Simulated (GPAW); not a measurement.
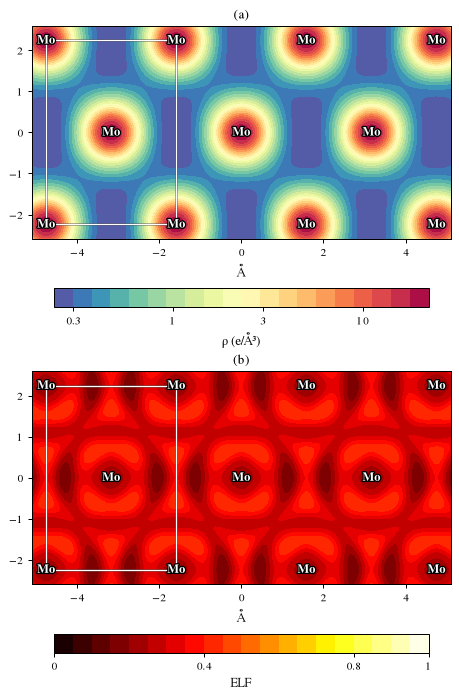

*Mo. (a) valence pseudo-density; (b) electron localisation function on the (101) plane of the conventional cell.*

Space group Im-3m; a structure from a database of computed crystals, not necessarily the ambient phase; computed pressure about −2 GPa in this cell.

Level of theory: GPAW 26.7.0, Kohn-Sham DFT of a periodic cell, PBE, GPAW PAW data sets (gpaw-data 1.2.1).

The density is the valence pseudo-density of a PAW calculation; it isn't the true density close to the nuclei.

```
Mo
1.0
     3.16762    0.00000    0.00000
     0.00000    3.16762    0.00000
     0.00000    0.00000    3.16762
Mo
2
Direct
  0.00000 0.00000 0.00000
  0.50000 0.50000 0.50000
```

### Interpret the plot.

The section cuts through Mo sites. Mo–Mo (2.74 Å): ρ is about 0.37 e/Å³ halfway; the ELF is about 0.30 at the midpoint; no shared electron pair shows on this line. Between the atoms the lowest density in this plane is 0.24 e/Å³.

Timing: the PBE single point behind this needed 8.3 s of wall time on one thread of Arm Neoverse V2. The host was shared with other jobs, which can slow a run.
